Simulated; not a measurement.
The compound is NaTiS2 (P-3m1).

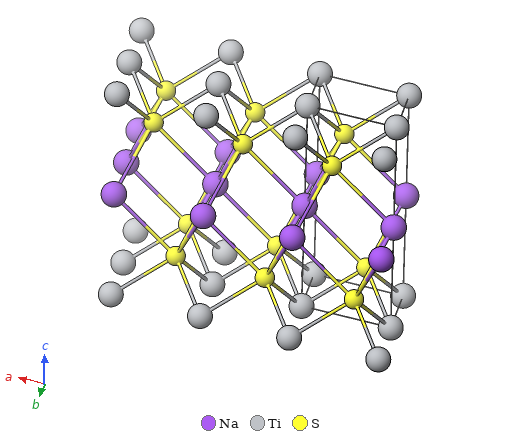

The structure (sodium purple, titanium light grey, sulfur yellow). Bonds to atoms that aren't drawn are left out. 3×2×1 cells are drawn. Some periodic images of atoms are drawn too.

The structure is trigonal, space group P-3m1 (No. 164). Conventional cell: a = 3.557 Å, b = 3.557 Å, c = 6.721 Å, α = 90.00°, β = 90.00°, γ = 120.00°. Na has 6 S at 2.83 Å nearest. Nearest to Ti lie 6 S at 2.50 Å. S has 3 Ti at 2.50 Å and 3 Na at 2.83 Å nearest. Farther neighbours and most contacts between anions are not listed.

```xyz
4
Lattice="-2.5154 2.5154 0.0000 2.5154 0.0000 -2.5154 -3.8803 -3.8803 -3.8803" Properties=species:S:1:pos:R:3 pbc="T T T"
Na   -1.9401   -1.9401   -1.9401
Ti    0.0000    0.0000    0.0000
S    -3.8998   -1.3843   -3.8998
S     0.0195    0.0195   -2.4959
```

The cell and positions are those that the Materials Project relaxed with its own functionals (PBE, PBE+U or r2SCAN), kept fixed. PAW set soft_2, made with PBE.

A constrained-RPA run (non-magnetic LDA; Ti d, bands v1 to c4, 6×6×4 mesh, medium accuracy) builds 5 functions on bands 3.6 eV wide, with 1.0 electrons in the window. The bare on-site interaction is 12.8 eV and the bare J 0.40 eV.

What U and J survive the screening?

On the Ti d shell, U = 2.48 eV (19 % of the bare value), U′ = 1.84 eV, J = 0.30 eV.

The parent state is non-magnetic and the interaction static (zero frequency); U depends on the window and the orbitals, so it belongs to this model alone.

The run (SCF and constrained RPA, LDA, NaTiS2, 4 atoms, k-mesh 12×12×4, cutoff 420 eV, screening k-mesh 6×6×4) took 8 min on 4 threads of Arm Neoverse V2, shared host.

[Paths, hosts, dates, memory and timing lines, banners, echoed tables and standing remarks are left out of the program output.]

[Logs are printed without paths, hosts, clocks, repeated set-up lines and the standing remarks that a program may print on its own settings, such as how far it seeks lower states.]

[Runs of the session that timed out or met a known fault of the program may be left out.]

[Hosts, paths, dates, database ids (printed as entryN), source tags and the programs' standing remarks are cut or masked in the printed files.]
